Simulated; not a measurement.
# Which axis? Three views of S

S in the orthorhombic space group Pnnm; a = 4.706 Å, b = 9.096 Å and c = 14.774 Å. The picture shows the structure after relaxing cell and atoms with PBEsol.

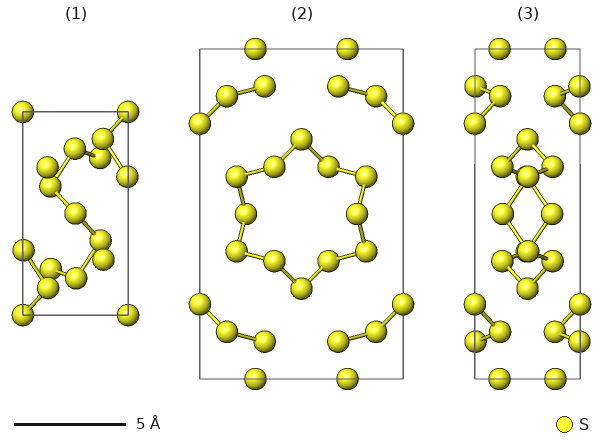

## Read from the plot

1. Panel (1) looks down which axis?
2. Panel (2) looks down which axis?
3. Panel (3) looks down which axis?

## Answers

1. Down c: its outline is spanned by a and b (4.71 by 9.10 Å), which the scale bar confirms.
2. Down a: its outline is spanned by b and c (9.10 by 14.77 Å), which the scale bar confirms.
3. Down b: its outline is spanned by a and c (4.71 by 14.77 Å), which the scale bar confirms.

Atoms that lie behind one another merge in such a view: the 32 balls drawn show at 28 places down a, 28 places down b and 17 places down c.

The structure is taken as given: this run doesn't tell whether it is the form that the compound takes at room conditions.

Cost of the run (cell relaxation, PBEsol, S, 24 atoms, k-mesh 6×3×2, cutoff 420 eV): 4 min of wall time on 2 threads of Arm Neoverse V2, shared host.
